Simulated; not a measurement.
**Geometry relaxation of KNi$_{2}$S$_{2}$ (part 1 of 2)**

The run: geometry relaxation of KNi$_{2}$S$_{2}$ (10 atoms in the cell). Method and program: DFT PBE, scalar-relativistic, plane waves, PAW, spin-polarised.

The structure derives from an entry of the Crystallography Open Database. Figures and captions count atoms from 1; the log counts them from 0 in places.

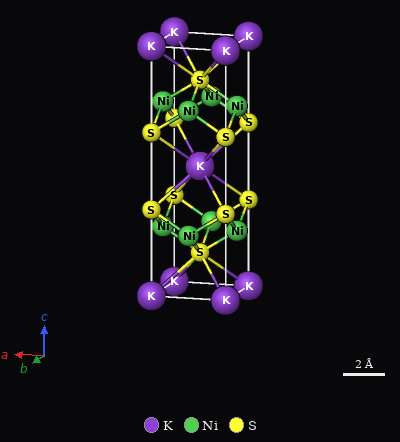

Fig. 1: The structure as given in the input (ball-and-stick view of the cell of the calculation, seen at an oblique angle).

### Input
```yaml
crystal:
  lattice:
    - [3.8227571755, 0.0, 0.0]
    - [0.0, 3.8227571755, 0.0]
    - [0.0, 0.0, 12.5499128233]
  atoms:
    - { symbol: K, position: [0.0, 0.0, 0.0] }
    - { symbol: Ni, position: [0.0, 0.5, 0.25], spin: 0.45 }
    - { symbol: Ni, position: [0.5, 0.0, 0.25], spin: 0.45 }
    - { symbol: S, position: [0.0, 0.0, 0.3457106611] }
    - { symbol: S, position: [0.0, 0.0, 0.6542893389] }
    - { symbol: K, position: [0.5, 0.5, 0.5] }
    - { symbol: Ni, position: [0.5, 1.0, 0.75], spin: -0.45 }
    - { symbol: Ni, position: [1.0, 0.5, 0.75], spin: -0.45 }
    - { symbol: S, position: [0.5, 0.5, 0.8457106611] }
    - { symbol: S, position: [0.5, 0.5, 1.1542893389] }
basis:
  ecutwfc: 420
  ecutrho_ratio: 4
kpoints:
  mp_grid: { grid: [10, 10, 4] }
hamiltonian:
  xc: pbe
scf:
  occupations: { method: gaussian, width: 0.05 }
  lower_state_search: "off"
output:
  forces: true
  stress: true
  eigenvalues: true
  populations: true
magnetization:
  spin_polarized: true
relax:
  f_tol: 0.01
  max_steps: 30
  cell: { stress_tol: 0.05 }
checkpoint:
  read: start.run
  write: ck
  compress: false
  write_wavefunctions: false
  write_every: 100000
```

Machine: 4 threads of Arm Neoverse V1, 24 GiB of memory available, shared host.

Launch command:
```bash
dft run input.yaml --threads 4 --pin off --max-ram 10240MiB --backend cpu --events-out ev --progress --plain --runs-dir out
```

### Log
```
Warning: checkpoint.read: spin seed differs: saved bc0a4280f80c…, current dbc783c4ce98…; the loaded state replaces the seed-built initial guess (but the starting_ns of a DFT+U solve that opens without the state's occupation matrices), so the run may converge into the producing seed's basin, or, where the symmetry group that follows from this deck's starting moments and starting_ns does not hold the saved magnetisation, lose that magnetisation at its first build. Where atoms have moved since the state was saved, this difference can also decide whether moments are moved with them. A self-consistent run of this deck without the state starts from its starting moments and, under a DFT+U term, its starting_ns
Engine: dft, aarch64-unknown-linux-gnu
Pseudopotentials: kind: paw
Pseudopotential: K, paw, valence charge 9, recommended cutoff 420 eV (normal), K.paw
Pseudopotential: Ni, paw, valence charge 18, recommended cutoff 420 eV (normal), Ni.paw
Pseudopotential: S, paw, valence charge 6, recommended cutoff 420 eV (normal), S.paw
Functional definition: PBE
  parameter kappa = 0.804
  parameter beta = 0.06672455060314922
  exchange = pbe_x(kappa = kappa, mu = beta*pi^2/3)
  correlation = pbe_c(beta = beta)
Crystal: 10 atoms, lattice volume = 183.398 Å³
Basis set: ecut = 420 eV, 3585 PW (Γ), exchange–correlation on 54×54×180 points (8 copies of the dense FFT grid, shifted against one another)
Bands: 70, of which v1, the nominal top of the filled ones, is band 57 counted from 1 (56 counted from 0)
Symmetry: 16 space group operations
Space group: P4/nmm (ITA 129), of the structure as read, at distance tolerance 5.7e-5 Å
Magnetic group: BNS 129.422 (UNI 1082), of the structure as read, at distance tolerance 5.7e-5 Å
k-points: 63 of 400
Non-local potential: K, projectors of the file, l = 0: 3, l = 1: 2, l = 2: 2
Non-local potential: Ni, projectors of the file, l = 0: 3, l = 1: 2, l = 2: 3, l = 3: 1
Non-local potential: S, projectors of the file, l = 0: 2, l = 1: 2, l = 2: 2
PAW form: soft (Blöchl's): semilocal exchange-correlation on the pseudo side does not see the compensation charge
PAW one-centre angular grid: K, 110 points (default); XC on 64 Gauss nodes
PAW one-centre angular grid: Ni, 590 points (default); XC on 64 Gauss nodes
PAW one-centre angular grid: S, 110 points (default); XC on 64 Gauss nodes
Initial density: read from a saved state, or passed on in memory by an earlier SCF of this step, an earlier step, the calling program or the single point that the run made first
Starting moments: Σ|m| = 1.8 μB on 4 of 10 sites; this step starts from the density that it was given
Initial wavefunctions: pseudopotential atomic-orbital guess
Functional: x = pbe(κ = 0.804, μ = 0.2195149727645171), c = pbe(β = 0.06672455060314922)
the translation (0.5, 0.5, 0.5) carries every atom to within crystal.symmetry.tolerance of an atom of its element with the starting moment reversed, but both spin channels are solved: the run starts from a saved state that isn't shown to keep it, or this solve from the single point that its walk made first
iter 1 solved again at ethr=3.15e-7 eV; its pass at ethr=3.10e-3 eV (dr2=3.59e-4 eV) is discarded
SCF iter   1: F=—  HF=-30048.798746 eV  |F-HF|=—  |Δ(HF+E_count)|=         —  Δρ=1.06e-3 (↑1.06e-3 ↓1.06e-3)  dr2=9.25e-5  dr2_m=1.80e-3  M=0.000 μB ∫|m|=2.322 μB  β_m=0.30  ethr=3.15e-7  ⟨swp⟩=3.4  Hψ=58323  notcnv=0  defer=2
preconditioner: auto → Kerker (q_TF=auto, 2.520 Å⁻¹)  [metal: Δε(μ)=0.019 eV  Ē_g=9.507 eV  σ=0.050 eV  W_gap=0.21  n_scr=50 (ndim 8)  ℏωp=24.2 eV  f_vac=0.042  D(μ)=8.17/eV (n_scr^D=74)]
spin=Collinear: Kerker preconditioning applied to the charge; magnetization (m = ρ↑ − ρ↓) channel mixes plain (no charge-response kernel on spin).
SCF iter   2: F=—  HF=-30048.798901 eV  |F-HF|=—  |Δ(HF+E_count)|=   1.55e-4  Δρ=9.45e-4 (↑9.45e-4 ↓9.45e-4)  dr2=4.18e-5  dr2_m=1.46e-3  M=0.000 μB ∫|m|=2.337 μB  β_m=0.32  ethr=8.11e-8  ⟨swp⟩=2.0  Hψ=10591  notcnv=0  defer=2
SCF iter   3: F=—  HF=-30048.799366 eV  |F-HF|=—  |Δ(HF+E_count)|=   4.65e-4  Δρ=7.86e-4 (↑7.86e-4 ↓7.81e-4)  dr2=5.01e-4  dr2_m=8.69e-4  M=-0.000 μB ∫|m|=2.393 μB  β_m=0.39  ethr=3.66e-8  ⟨swp⟩=2.0  Hψ=16043  notcnv=0  defer=2
SCF iter   4: F=—  HF=-30048.799550 eV  |F-HF|=—  |Δ(HF+E_count)|=   1.84e-4  Δρ=3.92e-4 (↑3.76e-4 ↓3.92e-4)  dr2=6.96e-5  dr2_m=2.01e-4  M=0.000 μB ∫|m|=2.451 μB  β_m=0.67  ethr=3.66e-8  ⟨swp⟩=3.0  Hψ=16905  notcnv=0  defer=2
SCF iter   5: F=—  HF=-30048.799632 eV  |F-HF|=—  |Δ(HF+E_count)|=   8.19e-5  Δρ=2.73e-4 (↑2.73e-4 ↓1.22e-4)  dr2=5.05e-4  dr2_m=2.04e-5  M=-0.001 μB ∫|m|=2.504 μB  β_m=0.79  ethr=3.66e-8  ⟨swp⟩=2.0  Hψ=15273  notcnv=0  defer=2
SCF iter   6: F=—  HF=-30048.799841 eV  |F-HF|=—  |Δ(HF+E_count)|=   2.10e-4  Δρ=1.07e-3 (↑8.94e-4 ↓1.07e-3)  dr2=1.46e-2  dr2_m=6.12e-5  M=0.005 μB ∫|m|=2.508 μB  β_m=0.49  ethr=3.66e-8  ⟨swp⟩=2.0  Hψ=16058  notcnv=0  defer=2  recentre
SCF iter   7: F=—  HF=-30048.799632 eV  |F-HF|=—  |Δ(HF+E_count)|=   2.09e-4  Δρ=2.80e-5 (↑2.80e-5 ↓2.71e-5)  dr2=2.64e-6  dr2_m=8.36e-7  M=-0.000 μB ∫|m|=2.516 μB  β_m=0.74  ethr=3.66e-8  ⟨swp⟩=2.0  Hψ=15923  notcnv=0  defer=2
SCF iter   8: F=—  HF=-30048.799633 eV  |F-HF|=—  |Δ(HF+E_count)|=   1.04e-6  Δρ=1.20e-5 (↑1.20e-5 ↓8.97e-6)  dr2=1.38e-6  dr2_m=5.68e-8  M=-0.000 μB ∫|m|=2.515 μB  β_m=0.87  ethr=2.31e-9  ⟨swp⟩=2.0  Hψ=12973  notcnv=0  defer=2
SCF iter   9: F=—  HF=-30048.799633 eV  |F-HF|=—  |Δ(HF+E_count)|=   7.32e-8  Δρ=6.42e-6 (↑5.59e-6 ↓6.42e-6)  dr2=5.27e-7  dr2_m=3.73e-9  M=-0.000 μB ∫|m|=2.515 μB  β_m=0.94  ethr=1.21e-9  ⟨swp⟩=1.1  Hψ=8828  notcnv=0  defer=2
iter 10 did not close the SCF: its close was put off until two iterations running show no level that it waits for move by more than its bar (scf_convergence_deferred on its scf_iter line)
SCF iter  10: F=-30048.799633 eV  HF=-30048.799633 eV  |F-HF|=4.70e-8  |Δ(HF+E_count)|=   6.94e-8  Δρ=2.86e-6 (↑2.00e-6 ↓2.86e-6)  dr2=5.86e-8  dr2_m=2.35e-9  M=-0.000 μB ∫|m|=2.515 μB  β_m=0.97  ethr=8.77e-11  ⟨swp⟩=3.4  Hψ=31254  notcnv=0
SCF iter  11: F=—  HF=-30048.799633 eV  |F-HF|=—  |Δ(HF+E_count)|=   4.19e-9  Δρ=3.94e-6 (↑3.35e-6 ↓3.94e-6)  dr2=1.82e-7  dr2_m=1.04e-9  M=0.000 μB ∫|m|=2.515 μB  β_m=0.74  ethr=5.14e-11  ⟨swp⟩=2.0  Hψ=11859  notcnv=0  recentre
SCF iter  12: F=-30048.799633 eV  HF=-30048.799633 eV  |F-HF|=3.42e-8  |Δ(HF+E_count)|=   2.51e-9  Δρ=1.69e-6 (↑1.51e-6 ↓1.69e-6)  dr2=3.54e-8  dr2_m=2.59e-10  M=-0.000 μB ∫|m|=2.515 μB  ethr=5.14e-11  ⟨swp⟩=2.0  Hψ=25372  notcnv=0
SCF 1 converged in 12 iterations: F = -30048.799633 eV  dr2 = 3.54e-8
  greatest PAW one-centre occupation: 1.001 electrons in one spin orbital (limit 2), on the Ni atom at site 7 (counted from 0), in its partial waves of l = 1
relax step   1: F+E_penalty+E_count = -30048.79963327 eV  Δ(F+E_penalty+E_count) = +0.000e0 eV  max|allowed force component| = 1.280e-1 eV/Å  Δτ_max = 0.0000 Å  P = +0.491 GPa  Ω = 183.398 Å³  (12 SCF iters, dr2 threshold 1.00e-7 eV, accepted)
Crystal: 10 atoms, lattice volume = 183.830 Å³
Basis set: ecut = 420 eV, 3611 PW (Γ), exchange–correlation on 54×54×180 points (8 copies of the dense FFT grid, shifted against one another)
Initial density: handed on by an earlier stage of this run
Initial wavefunctions: those handed on with the density
the translation (0.5, 0.5, 0.5) carries every atom to within crystal.symmetry.tolerance of an atom of its element with the starting moment reversed, but both spin channels are solved: the run starts from a saved state that isn't shown to keep it, or this solve from the single point that its walk made first
iter 1 solved again at ethr=7.51e-7 eV; its pass at ethr=3.10e-3 eV (dr2=8.56e-4 eV) is discarded
SCF iter   1: F=—  HF=-30048.803835 eV  |F-HF|=—  |Δ(HF+E_count)|=         —  Δρ=8.97e-4 (↑8.97e-4 ↓8.68e-4)  dr2=9.23e-4  dr2_m=1.01e-3  M=-0.000 μB ∫|m|=2.570 μB  β_m=0.30  ethr=7.51e-7  ⟨swp⟩=2.8  Hψ=36908  notcnv=0
preconditioner: auto → Kerker (q_TF=auto, 2.519 Å⁻¹)  [metal: Δε(μ)=0.009 eV  Ē_g=9.489 eV  σ=0.050 eV  W_gap=0.10  n_scr=50 (ndim 8)  ℏωp=24.2 eV  f_vac=0.043  D(μ)=9.54/eV (n_scr^D=84)]
spin=Collinear: Kerker preconditioning applied to the charge; magnetization (m = ρ↑ − ρ↓) channel mixes plain (no charge-response kernel on spin).
SCF iter   2: F=—  HF=-30048.803807 eV  |F-HF|=—  |Δ(HF+E_count)|=   2.75e-5  Δρ=7.23e-4 (↑6.27e-4 ↓7.23e-4)  dr2=2.23e-4  dr2_m=6.70e-4  M=0.000 μB ∫|m|=2.577 μB  β_m=0.58  ethr=7.51e-7  ⟨swp⟩=2.0  Hψ=10741  notcnv=0
SCF iter   3: F=—  HF=-30048.804037 eV  |F-HF|=—  |Δ(HF+E_count)|=   2.30e-4  Δρ=1.32e-3 (↑1.32e-3 ↓2.84e-4)  dr2=6.25e-3  dr2_m=7.45e-4  M=-0.004 μB ∫|m|=2.606 μB  β_m=0.28  ethr=1.96e-7  ⟨swp⟩=2.0  Hψ=15927  notcnv=0
SCF iter   4: F=—  HF=-30048.804737 eV  |F-HF|=—  |Δ(HF+E_count)|=   7.00e-4  Δρ=2.51e-3 (↑1.28e-3 ↓2.51e-3)  dr2=5.58e-2  dr2_m=7.64e-4  M=0.012 μB ∫|m|=2.628 μB  β_m=0.06  ethr=1.96e-7  ⟨swp⟩=2.0  Hψ=16072  notcnv=0  recentre
SCF iter   5: F=—  HF=-30048.803924 eV  |F-HF|=—  |Δ(HF+E_count)|=   8.13e-4  Δρ=8.19e-4 (↑8.19e-4 ↓3.02e-4)  dr2=1.24e-3  dr2_m=4.99e-4  M=-0.002 μB ∫|m|=2.611 μB  β_m=0.13  ethr=1.96e-7  ⟨swp⟩=2.0  Hψ=15947  notcnv=0
SCF iter   6: F=—  HF=-30048.804009 eV  |F-HF|=—  |Δ(HF+E_count)|=   8.54e-5  Δρ=3.87e-4 (↑3.87e-4 ↓2.82e-4)  dr2=6.77e-5  dr2_m=1.83e-4  M=-0.000 μB ∫|m|=2.647 μB  β_m=0.31  ethr=1.96e-7  ⟨swp⟩=2.0  Hψ=11607  notcnv=0
SCF iter   7: F=—  HF=-30048.804099 eV  |F-HF|=—  |Δ(HF+E_count)|=   9.00e-5  Δρ=9.68e-5 (↑9.68e-5 ↓8.59e-5)  dr2=7.14e-6  dr2_m=1.03e-5  M=-0.000 μB ∫|m|=2.713 μB  β_m=0.65  ethr=5.94e-8  ⟨swp⟩=2.0  Hψ=14778  notcnv=0
SCF iter   8: F=—  HF=-30048.804108 eV  |F-HF|=—  |Δ(HF+E_count)|=   8.13e-6  Δρ=4.71e-5 (↑4.71e-5 ↓3.95e-5)  dr2=5.42e-6  dr2_m=1.12e-6  M=-0.000 μB ∫|m|=2.730 μB  β_m=0.83  ethr=6.26e-9  ⟨swp⟩=2.0  Hψ=15012  notcnv=0
SCF iter   9: F=-30048.804108 eV  HF=-30048.804109 eV  |F-HF|=7.27e-7  |Δ(HF+E_count)|=   1.10e-6  Δρ=1.35e-5 (↑1.14e-5 ↓1.35e-5)  dr2=9.79e-7  dr2_m=4.77e-9  M=0.000 μB ∫|m|=2.736 μB  ethr=8.77e-10  ⟨swp⟩=5.1  Hψ=38690  notcnv=0
SCF 2 converged in 9 iterations: F = -30048.804108 eV  dr2 = 9.79e-7
  greatest PAW one-centre occupation: 1.001 electrons in one spin orbital (limit 2), on the Ni atom at site 2 (counted from 0), in its partial waves of l = 1
relax step   2: F+E_penalty+E_count = -30048.80410796 eV  Δ(F+E_penalty+E_count) = -4.475e-3 eV  max|allowed force component| = 1.015e-1 eV/Å  Δτ_max = 0.0031 Å  P = +0.360 GPa  Ω = 183.830 Å³  energy of the carried Pulay correction = -6.472e-5 eV  (9 SCF iters, dr2 threshold 1.00e-6 eV, accepted)
[... from here on the SCF iterations and repeated set-up lines of each step are left out, up to the last step ...]
SCF 3 converged in 17 iterations: F = -30048.802823 eV  dr2 = 3.87e-8
relax step   3: F+E_penalty+E_count = -30048.80282257 eV  Δ(F+E_penalty+E_count) = +1.285e-3 eV  max|allowed force component| = 7.928e-2 eV/Å  Δτ_max = 0.0184 Å  P = -0.006 GPa  Ω = 185.061 Å³  energy of the carried Pulay correction = -2.483e-4 eV  (17 SCF iters, dr2 threshold 1.00e-6 eV, rejected (line search))
SCF 4 converged in 26 iterations: F = -30048.811586 eV  dr2 = 4.51e-11
relax step   4: F+E_penalty+E_count = -30048.81158553 eV  Δ(F+E_penalty+E_count) = -7.478e-3 eV  max|allowed force component| = 2.266e-2 eV/Å  Δτ_max = 0.0084 Å  P = +0.035 GPa  Ω = 184.896 Å³  energy of the carried Pulay correction = -2.237e-4 eV  (26 SCF iters, accepted)
SCF 5 converged in 11 iterations: F = -30048.811831 eV  dr2 = 1.64e-8
relax step   5: F+E_penalty+E_count = -30048.81183088 eV  Δ(F+E_penalty+E_count) = -2.453e-4 eV  max|allowed force component| = 3.737e-3 eV/Å  Δτ_max = 0.0034 Å  P = +0.055 GPa  Ω = 184.753 Å³  energy of the carried Pulay correction = -2.025e-4 eV  (11 SCF iters, dr2 threshold 5.12e-8 eV, accepted)
SCF 6 converged in 12 iterations: F = -30048.811881 eV  dr2 = 5.40e-9
relax step   6: F+E_penalty+E_count = -30048.81188141 eV  Δ(F+E_penalty+E_count) = -5.053e-5 eV  max|allowed force component| = 4.305e-3 eV/Å  Δτ_max = 0.0006 Å  P = -0.009 GPa  Ω = 184.937 Å³  energy of the carried Pulay correction = -2.299e-4 eV  (12 SCF iters, dr2 threshold 1.70e-8 eV, accepted)
Initial wavefunctions: pseudopotential atomic-orbital guess (no wavefunctions were taken with the density)
the translation (0.5, 0.5, 0.5) carries every atom to within crystal.symmetry.tolerance of an atom of its element with the starting moment reversed, but both spin channels are solved: the run starts from a saved state that isn't shown to keep it, or this solve from the single point that its walk made first
iter 1 solved again at ethr=3.43e-7 eV; its pass at ethr=3.10e-3 eV (dr2=3.91e-4 eV) is discarded
SCF iter   1: F=—  HF=-30048.808561 eV  |F-HF|=—  |Δ(HF+E_count)|=         —  Δρ=1.41e-4 (↑1.41e-4 ↓1.41e-4)  dr2=3.80e-6  dr2_m=3.43e-7  M=0.000 μB ∫|m|=3.356 μB  β_m=0.30  ethr=3.43e-7  ⟨swp⟩=3.4  Hψ=58266  notcnv=0  defer=2
preconditioner: auto → Kerker (q_TF=auto, 2.517 Å⁻¹)  [metal: Δε(μ)=0.000 eV  Ē_g=9.488 eV  σ=0.050 eV  W_gap=0.00  n_scr=50 (ndim 8)  ℏωp=24.1 eV  f_vac=0.044  D(μ)=9.88/eV (n_scr^D=92)]
spin=Collinear: Kerker preconditioning applied to the charge; magnetization (m = ρ↑ − ρ↓) channel mixes plain (no charge-response kernel on spin).
SCF iter   2: F=—  HF=-30048.810331 eV  |F-HF|=—  |Δ(HF+E_count)|=   1.77e-3  Δρ=9.94e-5 (↑9.93e-5 ↓9.94e-5)  dr2=1.69e-6  dr2_m=1.66e-7  M=0.000 μB ∫|m|=3.356 μB  β_m=0.61  ethr=3.33e-9  ⟨swp⟩=2.0  Hψ=15552  notcnv=0  defer=1
SCF iter   3: F=—  HF=-30048.812036 eV  |F-HF|=—  |Δ(HF+E_count)|=   1.70e-3  Δρ=6.57e-5 (↑4.86e-5 ↓6.57e-5)  dr2=4.47e-5  dr2_m=4.15e-7  M=-0.001 μB ∫|m|=3.356 μB  β_m=0.39  ethr=1.48e-9  ⟨swp⟩=2.0  Hψ=14905  notcnv=0  defer=1  recentre
SCF iter   4: F=—  HF=-30048.812067 eV  |F-HF|=—  |Δ(HF+E_count)|=   3.09e-5  Δρ=2.22e-5 (↑2.22e-5 ↓1.51e-5)  dr2=4.12e-6  dr2_m=4.57e-8  M=0.000 μB ∫|m|=3.356 μB  β_m=0.30  ethr=1.48e-9  ⟨swp⟩=2.0  Hψ=10967  notcnv=0  defer=1
SCF iter   5: F=—  HF=-30048.812076 eV  |F-HF|=—  |Δ(HF+E_count)|=   9.30e-6  Δρ=2.89e-6 (↑2.76e-6 ↓2.89e-6)  dr2=2.20e-8  dr2_m=6.51e-10  M=0.000 μB ∫|m|=3.356 μB  β_m=0.36  ethr=1.48e-9  ⟨swp⟩=1.0  Hψ=8790  notcnv=0  defer=1
SCF iter   6: F=—  HF=-30048.812077 eV  |F-HF|=—  |Δ(HF+E_count)|=   1.10e-6  Δρ=1.49e-6 (↑1.49e-6 ↓1.31e-6)  dr2=2.16e-8  dr2_m=1.72e-10  M=0.000 μB ∫|m|=3.356 μB  β_m=0.64  ethr=1.93e-11  ⟨swp⟩=2.5  Hψ=12686  notcnv=0  defer=1
SCF iter   7: F=—  HF=-30048.812077 eV  |F-HF|=—  |Δ(HF+E_count)|=   2.92e-9  Δρ=7.74e-7 (↑7.74e-7 ↓4.71e-7)  dr2=7.39e-9  dr2_m=1.21e-10  M=0.000 μB ∫|m|=3.356 μB  β_m=0.80  ethr=1.90e-11  ⟨swp⟩=1.8  Hψ=9953  notcnv=0  defer=1
SCF iter   8: F=—  HF=-30048.812041 eV  |F-HF|=—  |Δ(HF+E_count)|=   3.64e-5  Δρ=1.50e-6 (↑1.42e-6 ↓1.50e-6)  dr2=2.09e-8  dr2_m=3.88e-10  M=0.000 μB ∫|m|=3.356 μB  β_m=0.80  ethr=6.48e-12  ⟨swp⟩=3.0  Hψ=18670  notcnv=0  defer=1
SCF iter   9: F=—  HF=-30048.812041 eV  |F-HF|=—  |Δ(HF+E_count)|=   2.24e-8  Δρ=1.06e-6 (↑1.06e-6 ↓9.78e-7)  dr2=9.84e-9  dr2_m=2.46e-10  M=0.000 μB ∫|m|=3.356 μB  β_m=0.71  ethr=6.48e-12  ⟨swp⟩=2.0  Hψ=13102  notcnv=0  defer=1
SCF iter  10: F=—  HF=-30048.812041 eV  |F-HF|=—  |Δ(HF+E_count)|=   3.32e-8  Δρ=9.40e-7 (↑9.40e-7 ↓5.31e-7)  dr2=8.14e-9  dr2_m=2.13e-10  M=0.000 μB ∫|m|=3.356 μB  β_m=0.86  ethr=6.48e-12  ⟨swp⟩=2.0  Hψ=13992  notcnv=0  defer=1
SCF iter  11: F=—  HF=-30048.812041 eV  |F-HF|=—  |Δ(HF+E_count)|=   6.81e-9  Δρ=8.51e-7 (↑4.84e-7 ↓8.51e-7)  dr2=6.79e-9  dr2_m=9.77e-11  M=0.000 μB ∫|m|=3.356 μB  β_m=0.91  ethr=6.48e-12  ⟨swp⟩=2.0  Hψ=13138  notcnv=0  defer=1
SCF iter  12: F=—  HF=-30048.812041 eV  |F-HF|=—  |Δ(HF+E_count)|=   1.18e-9  Δρ=1.10e-7 (↑1.10e-7 ↓9.30e-8)  dr2=1.69e-10  dr2_m=4.85e-12  M=0.000 μB ∫|m|=3.356 μB  β_m=0.92  ethr=5.95e-12  ⟨swp⟩=1.5  Hψ=9060  notcnv=0  defer=1
SCF iter  13: F=—  HF=-30048.812041 eV  |F-HF|=—  |Δ(HF+E_count)|=  2.76e-10  Δρ=2.01e-7 (↑2.01e-7 ↓1.99e-7)  dr2=2.24e-10  dr2_m=1.11e-11  M=0.000 μB ∫|m|=3.356 μB  β_m=0.92  ethr=1.00e-12  ⟨swp⟩=4.6  Hψ=26609  notcnv=0
SCF iter  14: F=-30048.812041 eV  HF=-30048.812041 eV  |F-HF|=7.28e-12  |Δ(HF+E_count)|=  7.28e-12  Δρ=6.88e-8 (↑6.88e-8 ↓5.73e-8)  dr2=5.31e-11  dr2_m=4.11e-13  M=0.000 μB ∫|m|=3.356 μB  ethr=1.00e-12  ⟨swp⟩=2.4  Hψ=26793  notcnv=0
SCF 7 converged in 14 iterations: F = -30048.812041 eV  dr2 = 5.31e-11
relax step   7: F+E_penalty+E_count = -30048.81204077 eV  Δ(F+E_penalty+E_count) = -1.594e-4 eV  max|allowed force component| = 4.316e-3 eV/Å  Δτ_max = 0.0000 Å  P = -0.010 GPa  Ω = 184.937 Å³  stress off target by 1.69e-2 GPa  SCF on the basis re-selected at this cell (its energy is not comparable with the rows above)  (14 SCF iters)
```

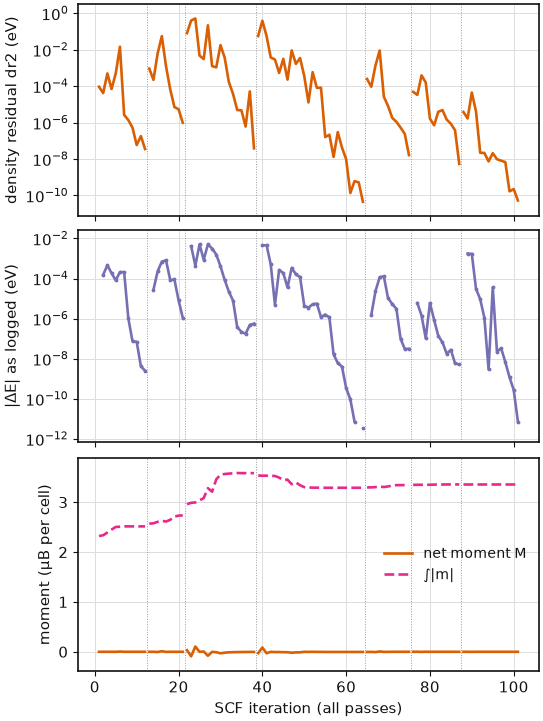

Fig. 2: Convergence of the self-consistent field: density residual dr2, size of the energy change and magnetic moment against the SCF iteration. The dotted lines part the SCF passes of the relaxation: geometry steps, rejected trials and re-solves on a re-selected basis. The 7 passes take 9 to 26 iterations each, 101 in all. The net moment starts and ends at 0.0 μB per cell.

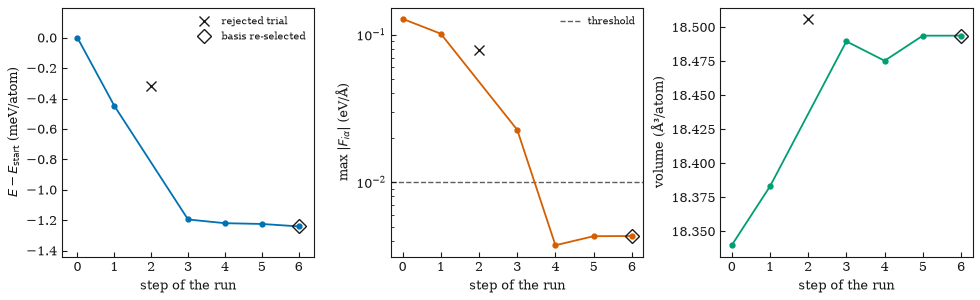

Fig. 3: Progress of the relaxation, step by step (the first geometry is step 0 here and step 1 in the log).
